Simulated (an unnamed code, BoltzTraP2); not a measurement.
## TlCl: band edges, effective masses and transport

Wanted: the gap, valleys, effective masses and constant-relaxation-time transport of TlCl.

Program: the unnamed code. Level of theory: DFT LDA, scalar-relativistic, plane waves, PAW. Results are calculated unless marked as measured.

### 1. Starting point

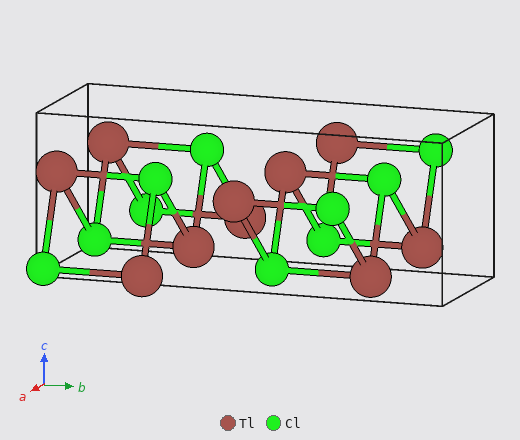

The cell as given, slightly off an axis (thallium brown, chlorine green). 2×1×1 cells are drawn. This picture shows the conventional cell, with its axes. Some periodic images of atoms are drawn too.

### 2. A first look on a coarse mesh

A coarse mesh with broad smearing shows cheaply whether there is a gap and how far the cell is from rest. The later settings follow from it.

Input file input.yaml:

```yaml
crystal:
  lattice:
    - [2.135688, -6.111017, 0.0]
    - [2.135688, 6.111017, 0.0]
    - [0.0, 0.0, 4.717069]
  atoms:
    - { symbol: Tl, position: [0.386855, 0.613145, 0.75] }
    - { symbol: Tl, position: [0.613145, 0.386855, 0.25] }
    - { symbol: Cl, position: [0.856504, 0.143496, 0.25] }
    - { symbol: Cl, position: [0.143496, 0.856504, 0.75] }
kpoints:
  mp_grid: { grid: [4, 4, 4] }
hamiltonian:
  xc: lda
scf:
  occupations: { method: gaussian, width: 0.1 }
output:
  forces: true
  stress: true
  eigenvalues: true
```

Command:

```
dft run input.yaml --threads 2 --pin off --max-ram 5120MiB --backend cpu --events-out ev --progress --plain --runs-dir out
```

Numbers of over 12 decimals in the logs are rounded to 6 here.

The program printed:

```text
Engine: dft, x86_64-unknown-linux-gnu
Pseudopotentials: kind: paw
Pseudopotential: Tl, paw, valence charge 13, recommended cutoff 420 eV (normal), Tl.paw
Pseudopotential: Cl, paw, valence charge 7, recommended cutoff 420 eV (normal), Cl.paw
Functional definition: SPW92
  exchange = slater_x
  correlation = pw_c
Crystal: 4 atoms, lattice volume = 123.127 Å³
Basis set: ecut = 420 eV, 2385 PW (Γ)
Bands: 24, of which v1, the nominal top of the filled ones, is band 20 counted from 1 (19 counted from 0)
Symmetry: 8 space group operations
Space group: Cmcm (ITA 63), of the structure as read, at distance tolerance 5.0e-5 Å
k-points: 21 of 64
Non-local potential: Tl, projectors of the file, l = 0: 2, l = 1: 2, l = 2: 2, l = 3: 1
Non-local potential: Cl, projectors of the file, l = 0: 2, l = 1: 2, l = 2: 2
PAW form: soft (Blöchl's): semilocal exchange-correlation on the pseudo side does not see the compensation charge
PAW frozen core: Tl, regenerated for the run's functional, and the local potential with it (the file was generated under x = pbe(κ = 0.804, μ = 0.219515), c = pbe(β = 0.066725))
PAW frozen core: Cl, regenerated for the run's functional, and the local potential with it (the file was generated under x = pbe(κ = 0.804, μ = 0.219515), c = pbe(β = 0.066725))
PAW one-centre angular grid: Tl, 590 points (default); XC on 64 Gauss nodes
PAW one-centre angular grid: Cl, 110 points (default); XC on 64 Gauss nodes
Initial density: superposition of atomic densities (neutral atoms: chi_scale 0, normalization atom), corrected by the library's trained network
Initial wavefunctions: pseudopotential atomic-orbital guess
Functional: x = slater, c = lda
SCF iter   1: F=—  HF=-24384.789130 eV  |F-HF|=—  |Δ(HF+E_count)|=         —  Δρ=6.67e-3  dr2=8.85e-2  ethr=1.77e-3  ⟨swp⟩=5.9  Hψ=2077  notcnv=0
preconditioner: auto → Resta (q_TF=auto, 2.262 Å⁻¹)  ε∞=4.5  [insulator: Δε(μ)=2.423 eV  Ē_g=11.319 eV  σ=0.100 eV  W_gap=1.00  n_scr=26 (ndim 8)  ℏωp=21.2 eV  f_vac=0.020  D(μ)=0.00/eV (n_scr^D=0)  ε∞_Penn≈4.5]
SCF iter   2: F=—  HF=-24384.761171 eV  |F-HF|=—  |Δ(HF+E_count)|=   2.80e-2  Δρ=2.75e-3  dr2=1.07e-2  ethr=2.21e-4  ⟨swp⟩=2.0  Hψ=1015  notcnv=0
SCF iter   3: F=—  HF=-24384.757855 eV  |F-HF|=—  |Δ(HF+E_count)|=   3.32e-3  Δρ=8.60e-4  dr2=8.89e-4  ethr=2.69e-5  ⟨swp⟩=2.7  Hψ=843  notcnv=0
SCF iter   4: F=—  HF=-24384.757648 eV  |F-HF|=—  |Δ(HF+E_count)|=   2.07e-4  Δρ=1.23e-4  dr2=1.51e-5  ethr=2.22e-6  ⟨swp⟩=2.1  Hψ=605  notcnv=0
SCF iter   5: F=—  HF=-24384.757660 eV  |F-HF|=—  |Δ(HF+E_count)|=   1.21e-5  Δρ=3.45e-5  dr2=1.15e-6  ethr=3.77e-8  ⟨swp⟩=2.6  Hψ=907  notcnv=0
SCF iter   6: F=-24384.757661 eV  HF=-24384.757661 eV  |F-HF|=2.31e-9  |Δ(HF+E_count)|=   8.44e-7  Δρ=4.93e-6  dr2=4.63e-8  ethr=2.50e-10  ⟨swp⟩=5.4  Hψ=2262  notcnv=0
SCF 1 converged in 6 iterations: F = -24384.757661 eV  dr2 = 4.63e-8
  greatest PAW one-centre occupation: 0.967 electrons in one spin orbital (limit 2), on the Tl atom at site 1 (counted from 0), in its partial waves of l = 2
SCF converged after 6 iterations
Free energy (F): -24384.757661 eV
Harris-Foulkes:  -24384.757661 eV  (|F-HF|=2.31e-9)
Internal energy: -24384.757661 eV  (E = F + TS)
E sigma→0 (E₀):  -24384.757661 eV
Fermi energy:    4.995051 eV
--- Per-component energies (eV) ---
  E_band       = -125.772040
  E_kinetic    = 982.181606
  E_local      = -2582.827555  (includes V_loc(G=0)·N_el)
  E_nonlocal   = 704.508245
  E_hartree    = 918.396239
  E_xc         = -668.085935
  E_vxc        = -526.523883  (∫ρ·V_xc dr)
  E_paw        = -20982.643872  (= ΣΔE_a)
  E_vpaw       = -539.908916  (= ΣTr[D̂ρ^β])
  E_aug_tail   = 0.000263  (compensation charges beyond the density's cutoff)
  E_ewald      = -2756.384514
  E_core_change = 0.097862  (= ΣΔE_core)
  E_smearing   = -0.000000  (= −TS)
  E_closure    = -0.000000  (closes the sum)
  Σ components = -24384.757661   (vs F -24384.757661, Δ=0.00e0)
--- Forces (eV/Å), atoms counted from 1 ---
  atom   1  Tl     0.00000000     0.13405346     0.00000000
  atom   2  Tl     0.00000000    -0.13405346     0.00000000
  atom   3  Cl     0.00000000     0.03478736     0.00000000
  atom   4  Cl     0.00000000    -0.03478736     0.00000000
  max |Σ_I F_I| component: 3.47e-17 eV/Å
--- Stress (GPa, compression-positive) ---
       -2.670465       0.000000       0.000000
        0.000000      -2.760689       0.000000
        0.000000       0.000000      -3.058209
  P = ⅓ Tr σ = -2.8298 GPa (-28.298 kbar)
--- Band table (eV; the first three rows and the last of 21) ---
  k-point 0: bands = [... 16 lower, 2.1428, 2.2593, 2.3427, 2.9316, 8.4952, 9.3723, 9.8609, 10.3626]
  k-point 1: bands = [... 16 lower, 2.3117, 2.4687, 2.8748, 3.1834, 7.8382, 8.7106, 9.2000, 9.3776]
  k-point 2: bands = [... 16 lower, 2.5483, 2.5483, 3.6282, 3.6282, 7.3708, 7.3708, 9.1552, 9.1552]
  k-point 20: bands = [... 16 lower, 2.5541, 2.5541, 3.7348, 3.7348, 6.3595, 6.3595, 9.4873, 9.4873]
```

It took 0.87 s on 2 threads of Intel Xeon Platinum 8559C (Emerald Rapids), shared host; peak memory 0.42 GiB.

A gap read on the k-mesh alone can miss the band edges.

This step gave:

| Quantity | Value |
| --- | --- |
| free energy | -24384.7577 eV |
| pressure | -2.830 GPa |
| energy per atom | -6096.1894 eV |
| volume per atom | 30.78 Å³ |
| VBM k | -0.5, -0.5, -0.5 |
| CBM k | 0.25, 0.25, 0 |
| gap on the ground-state mesh | 2.520 eV |
| direct gap on the ground-state mesh | 2.587 eV |

Force by atom:

```
atom  x (eV/Å)  y (eV/Å)  z (eV/Å)   size
 Tl1     0.000     0.134     0.000  0.134
 Tl2     0.000    -0.134     0.000  0.134
 Cl3     0.000     0.035     0.000  0.035
 Cl4     0.000    -0.035     0.000  0.035
```

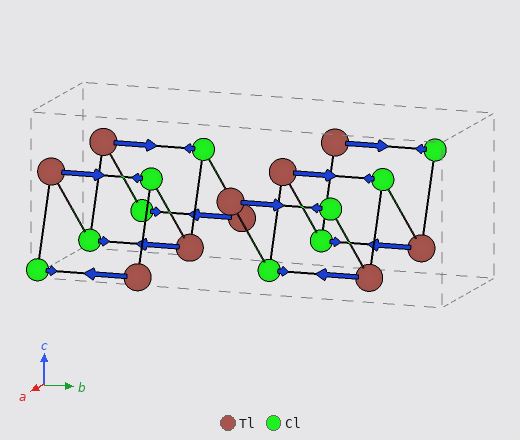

Force as arrows, the longest 0.134 eV/Å. 2×1×1 conventional cells are drawn. Some periodic images of atoms are drawn too.

The cell starts stretched (-2.8 GPa), and the mesh shows a gap of 2.52 eV.

### 3. Relaxing the structure, k-mesh 6×6×6

Gaps and masses hang on the geometry, which is therefore relaxed at this level first.

input.yaml, the sections that differ from step 2:

```yaml
kpoints:
  mp_grid: { grid: [6, 6, 6] }
scf:
  occupations: { method: gaussian, width: 0.02 }
output:
  forces: true
  stress: true
  eigenvalues: true
  write_density: true
  write_potential: true
  elf: true
  volumetric_format: npy
relax:
  adjacent_minimum: "off"
  f_tol: 0.005
  max_steps: 80
  cell: { stress_tol: 0.05 }
# crystal, hamiltonian: as in step 2
```

The program printed:

```text
[...]
Crystal: 4 atoms, lattice volume = 123.127 Å³
Basis set: ecut = 420 eV, 2385 PW (Γ)
Bands: 24, of which v1, the nominal top of the filled ones, is band 20 counted from 1 (19 counted from 0)
Symmetry: 8 space group operations
[...]
k-points: 52 of 216
[...]
SCF iter   1: F=—  HF=-24384.787769 eV  |F-HF|=—  |Δ(HF+E_count)|=         —  Δρ=6.62e-3  dr2=8.71e-2  ethr=1.77e-3  ⟨swp⟩=6.5  Hψ=5277  notcnv=0
[...]
SCF iter   6: F=-24384.757641 eV  HF=-24384.757641 eV  |F-HF|=5.30e-9  |Δ(HF+E_count)|=   8.48e-7  Δρ=4.67e-6  dr2=4.11e-8  ethr=2.50e-10  ⟨swp⟩=9.1  Hψ=9030  notcnv=0
SCF 1 converged in 6 iterations: F = -24384.757641 eV  dr2 = 4.11e-8
[...]
relax step   1: F+E_penalty+E_count = -24384.75764084 eV  Δ(F+E_penalty+E_count) = +0.000e0 eV  max|allowed force component| = 1.367e-1 eV/Å  Δτ_max = 0.0000 Å  P = -2.827 GPa  Ω = 123.127 Å³  (6 SCF iters, dr2 threshold 1.00e-7 eV, accepted)
Crystal: 4 atoms, lattice volume = 112.718 Å³
Basis set: ecut = 420 eV, 2195 PW (Γ)
[...]
iter 1 solved again at ethr=1.01e-4 eV; its pass at ethr=3.10e-3 eV (dr2=4.04e-2 eV) is discarded
[...]
SCF iter   6: F=-24384.882557 eV  HF=-24384.882557 eV  |F-HF|=2.17e-8  |Δ(HF+E_count)|=   4.28e-7  Δρ=6.80e-6  dr2=5.97e-8  ethr=1.00e-9  ⟨swp⟩=9.1  Hψ=8994  notcnv=0
SCF 2 converged in 6 iterations: F = -24384.882557 eV  dr2 = 5.97e-8
relax step   2: F+E_penalty+E_count = -24384.88255706 eV  Δ(F+E_penalty+E_count) = -1.249e-1 eV  max|allowed force component| = 7.554e-2 eV/Å  Δτ_max = 0.0373 Å  P = -0.829 GPa  Ω = 112.718 Å³  energy of the carried Pulay correction = +1.105e-3 eV  (6 SCF iters, dr2 threshold 4.00e-7 eV, accepted)
Crystal: 4 atoms, lattice volume = 106.835 Å³
Basis set: ecut = 420 eV, 2083 PW (Γ)
[...]
SCF iter   6: F=-24384.897130 eV  HF=-24384.897130 eV  |F-HF|=8.09e-8  |Δ(HF+E_count)|=   3.22e-7  Δρ=1.18e-5  dr2=2.47e-7  ethr=1.00e-9  ⟨swp⟩=10.1  Hψ=9606  notcnv=0
SCF 3 converged in 6 iterations: F = -24384.897130 eV  dr2 = 2.47e-7
  Residual-converged pass: ⟨swp⟩=1.0  Hψ=1457  notcnv=0  max |occ|·‖R‖ = 7.1e-9 eV (tolerance 1.0e-8 eV)  dr2=2.47e-7  dr2_onsite=1.52e-8  max |Δocc| = 0.0e0
relax step   3: F+E_penalty+E_count = -24384.89713004 eV  Δ(F+E_penalty+E_count) = -1.457e-2 eV  max|allowed force component| = 1.610e-2 eV/Å  Δτ_max = 0.0698 Å  P = +0.467 GPa  Ω = 106.835 Å³  energy of the carried Pulay correction = +1.774e-3 eV  (6 SCF iters, dr2 threshold 4.00e-7 eV, accepted)
[...]
relax step   4: F+E_penalty+E_count = -24384.89945888 eV  Δ(F+E_penalty+E_count) = -2.329e-3 eV  max|allowed force component| = 6.742e-3 eV/Å  Δτ_max = 0.0131 Å  P = -0.053 GPa  Ω = 108.703 Å³  energy of the carried Pulay correction = +1.558e-3 eV  (5 SCF iters, dr2 threshold 4.00e-7 eV, accepted)
[...]
relax step   5: F+E_penalty+E_count = -24384.89957517 eV  Δ(F+E_penalty+E_count) = -1.163e-4 eV  max|allowed force component| = 6.038e-4 eV/Å  Δτ_max = 0.0038 Å  P = -0.005 GPa  Ω = 108.473 Å³  energy of the carried Pulay correction = +1.584e-3 eV  (5 SCF iters, dr2 threshold 1.47e-8 eV, accepted)
[...]
relax step   6: F+E_penalty+E_count = -24384.89960904 eV  Δ(F+E_penalty+E_count) = -3.387e-5 eV  max|allowed force component| = 6.551e-4 eV/Å  Δτ_max = 0.0010 Å  P = +0.009 GPa  Ω = 108.399 Å³  energy of the carried Pulay correction = +1.593e-3 eV  (6 SCF iters, accepted)
[...]
SCF iter   5: F=-24384.898257 eV  HF=-24384.898257 eV  |F-HF|=0.00e0  |Δ(HF+E_count)|=  1.49e-10  Δρ=9.10e-8  dr2=8.20e-12  ethr=1.00e-12  ⟨swp⟩=6.0  Hψ=5905  notcnv=0
SCF 7 converged in 5 iterations: F = -24384.898257 eV  dr2 = 8.20e-12
relax step   7: F+E_penalty+E_count = -24384.89825703 eV  Δ(F+E_penalty+E_count) = +1.352e-3 eV  max|allowed force component| = 6.950e-4 eV/Å  Δτ_max = 0.0000 Å  P = +0.003 GPa  Ω = 108.399 Å³  stress off target by 2.34e-2 GPa  SCF on the basis re-selected at this cell (its energy is not comparable with the rows above)  (5 SCF iters)
basis re-selected at this cell: Δ(F+E_penalty+E_count) = +1.352e-3 eV, ΔP = -0.007 GPa vs the last step (what re-selecting the basis moved, of the pressure what is left beyond the Pulay correction that the steps carried, after the strain that the cell walked since its last selection, with what the two solves' SCF thresholds leave and, on support functions, any second-order correction that the steps lacked; it is no m [...]
SCF converged after 5 iterations
Free energy (F): -24384.898257 eV
[...]
Internal energy: -24384.898257 eV  (E = F + TS)
E sigma→0 (E₀):  -24384.898257 eV
Fermi energy:    6.569273 eV
[...]
--- Forces (eV/Å), atoms counted from 1 ---
  atom   1  Tl     0.00000000     0.00018904     0.00000000
  atom   2  Tl     0.00000000    -0.00018904     0.00000000
  atom   3  Cl     0.00000000    -0.00069504     0.00000000
  atom   4  Cl     0.00000000     0.00069504     0.00000000
  max |Σ_I F_I| component: 1.08e-19 eV/Å
--- Stress (GPa, compression-positive) ---
       -0.015950       0.000000       0.000000
        0.000000       0.000738       0.000000
        0.000000       0.000000       0.023439
  P = ⅓ Tr σ = 0.0027 GPa (0.027 kbar)
--- Band table (eV; the first three rows and the last of 52) ---
  k-point 0: bands = [... 16 lower, 3.3044, 3.4150, 3.4653, 4.2339, 10.2980, 11.0789, 11.5861, 11.8239]
  k-point 1: bands = [... 16 lower, 3.4026, 3.5541, 3.8439, 4.4001, 9.9625, 10.4354, 11.2614, 11.8767]
  k-point 2: bands = [... 16 lower, 3.6242, 3.7282, 4.6294, 5.0359, 8.9090, 10.0763, 10.7567, 10.8985]
  k-point 51: bands = [... 16 lower, 3.8242, 3.8242, 5.3026, 5.3026, 7.9372, 7.9372, 11.1843, 11.1843]
--- Relaxed structure (6 steps of the walk, 6 accepted, 1 SCFs on fresh bases) ---
  F+E_penalty+E_count = -24384.89825703 eV   max|allowed force component| = 6.950e-4 eV/Å   (the final SCF, on the basis selected at the relaxed cell)
  cell:  # Å, volume = 108.3988 Å³
    - [2.052007, -5.796070, 0.0]
    - [2.052007, 5.796070, 0.0]
    - [0.0, 0.0, 4.557032]
  atoms:
    - { symbol: Tl, position: [0.391191, 0.608809, 0.750000] }
    - { symbol: Tl, position: [0.608809, 0.391191, 0.25] }
    - { symbol: Cl, position: [0.858675, 0.141325, 0.25] }
    - { symbol: Cl, position: [0.141325, 0.858675, 0.750000] }
```

The job ended after 14 s (2 threads; peak memory 0.51 GiB; 28 s of CPU time).

Step by step:

```
step  energy less that of the first step (eV)  largest force component (eV/Å)  pressure (GPa)  volume (Å³)
   1                                   0.0000                          0.1367           -2.83       123.13
   2                                  -0.1249                          0.0755           -0.83       112.72
   3                                  -0.1395                          0.0161            0.47       106.83
   4                                  -0.1418                          0.0067           -0.05       108.70
   5                                  -0.1419                          0.0006           -0.01       108.47
   6                                  -0.1420                          0.0007            0.01       108.40
  7*                                  -0.1406                          0.0007            0.00       108.40
```

Relaxation steps marked * repeat the geometry before them on a plane-wave basis chosen anew for their cell, so energy and pressure can jump there.

Forces are held to the 8 operations that the run works with; a distortion that breaks them can't arise in this run.

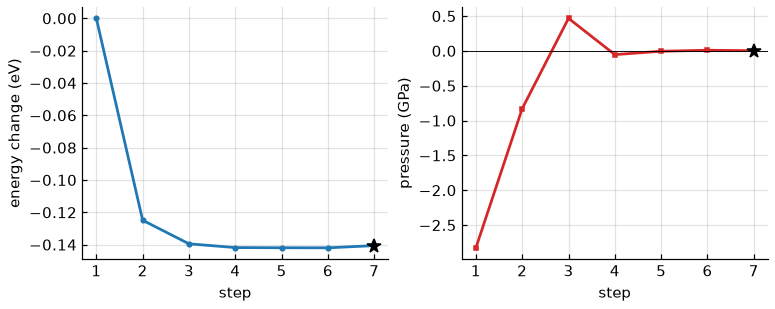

Energy and pressure along the relaxation. Stars mark steps on a basis chosen anew.

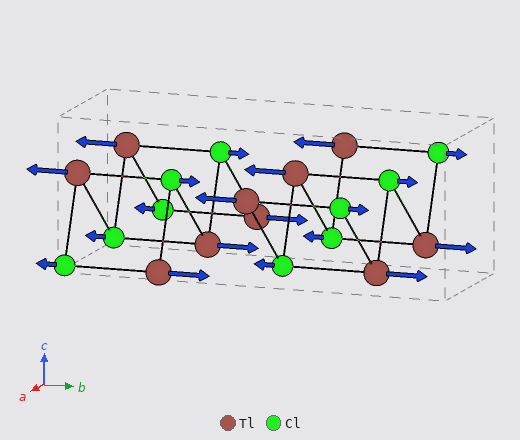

Displacements in the relaxation, exaggerated, measured against the changing cell; the longest in the cell stands for 0.05 Å. 2×1×1 conventional cells are drawn. Some periodic images of atoms are drawn too.

```csv
"conventional cell, symmetrised",before,after,change
a (Å),4.271,4.104,-3.9 %
b (Å),12.222,11.592,-5.2 %
c (Å),4.717,4.557,-3.4 %
volume (Å³/atom),30.78,27.10,-12.0 %
```

The atoms that moved most (Å, as changes of fractional coordinates times the final cell):

| atom | dx | dy | dz | length |
| --- | --- | --- | --- | --- |
| Tl1 | 0.000 | -0.050 | 0.000 | 0.050 |
| Tl2 | 0.000 | 0.050 | 0.000 | 0.050 |
| Cl3 | 0.000 | -0.025 | 0.000 | 0.025 |
| Cl4 | 0.000 | 0.025 | 0.000 | 0.025 |

The relaxed structure:

```xyz
4
Lattice="2.0520 -5.7961 0.0000 2.0520 5.7961 0.0000 0.0000 0.0000 4.5570" Properties=species:S:1:pos:R:3 pbc="T T T"
Tl    2.0520    1.2613    3.4178
Tl    2.0520   -1.2613    1.1393
Cl    2.0520   -4.1578    1.1393
Cl    2.0520    4.1578    3.4178
```

This step gave:

```yaml
free_energy: -24384.8983 eV
pressure: 0.002742 GPa
energy_per_atom: -6096.2246 eV
volume_per_atom: 27.10 Å³
vbm_k: -0.5, -0.5, 0.3333
cbm_k: -0.5, -0.5, 0.3333
gap_on_the_ground_state_mesh: 2.071 eV
direct_gap_on_the_ground_state_mesh: 2.071 eV
```

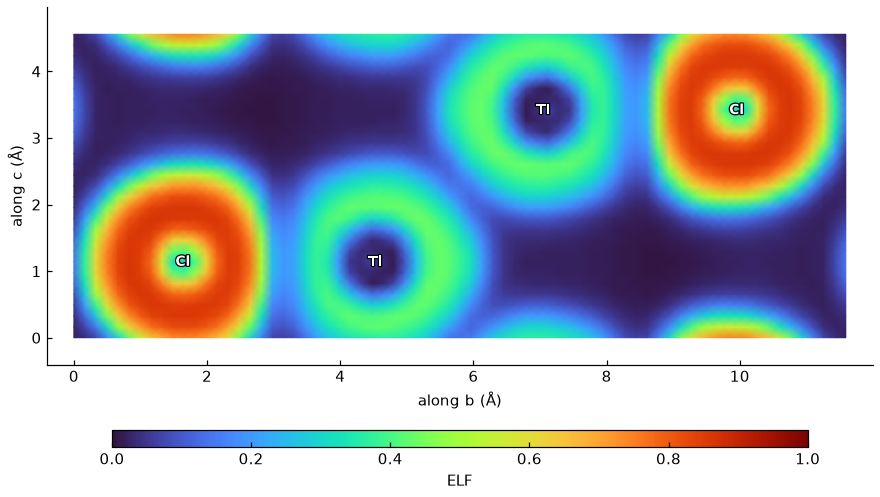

ELF in the bc plane of the conventional cell at fractional x = 0.000, with atoms of Tl and Cl within 0.2 Å of it. It is the smooth field of the valence electrons, not physical close to the nuclei.

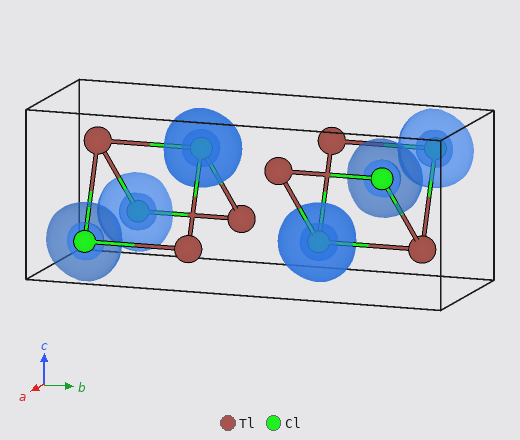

Surface of ELF = 0.79.

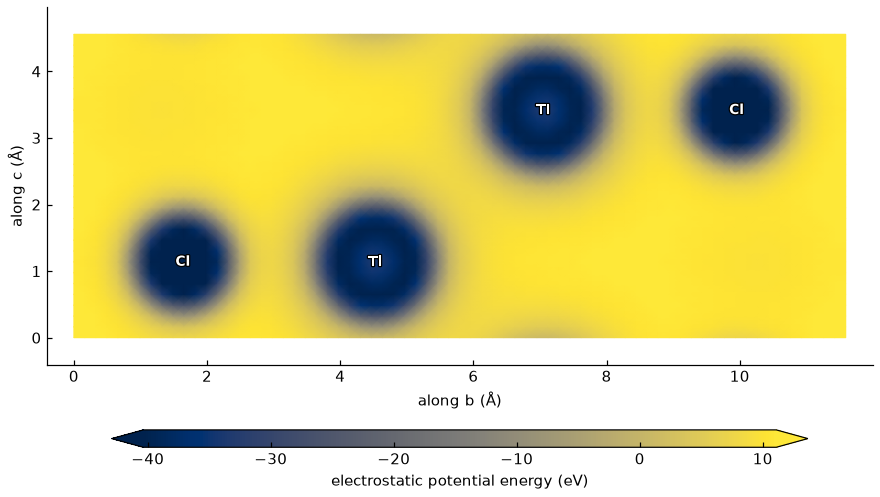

Electrostatic potential energy in the bc plane of the conventional cell at fractional x = 0.000, with atoms of Tl and Cl within 0.2 Å of it. With pseudopotentials it is smooth inside the atoms' cores, unlike the true potential.

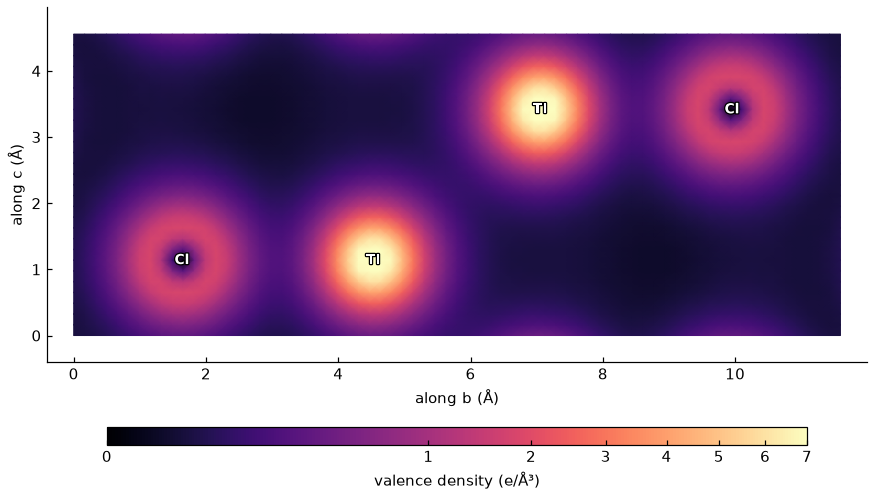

Valence density in the bc plane of the conventional cell at fractional x = 0.000, with atoms of Tl and Cl within 0.2 Å of it. It is the smooth field of the valence electrons, not physical close to the nuclei. The colour scale is stretched toward low values.

(Part 1 of 4 ends here.)

[Launcher and loader lines and one remark on files are left out of these logs.]

[Logs are printed without paths, hosts, clocks, repeated set-up lines and the standing remarks that a program may print on its own settings, such as how far it seeks lower states.]

[Hosts, paths, dates, database ids (printed as entryN), source tags and the programs' standing remarks are cut or masked in the printed files.]
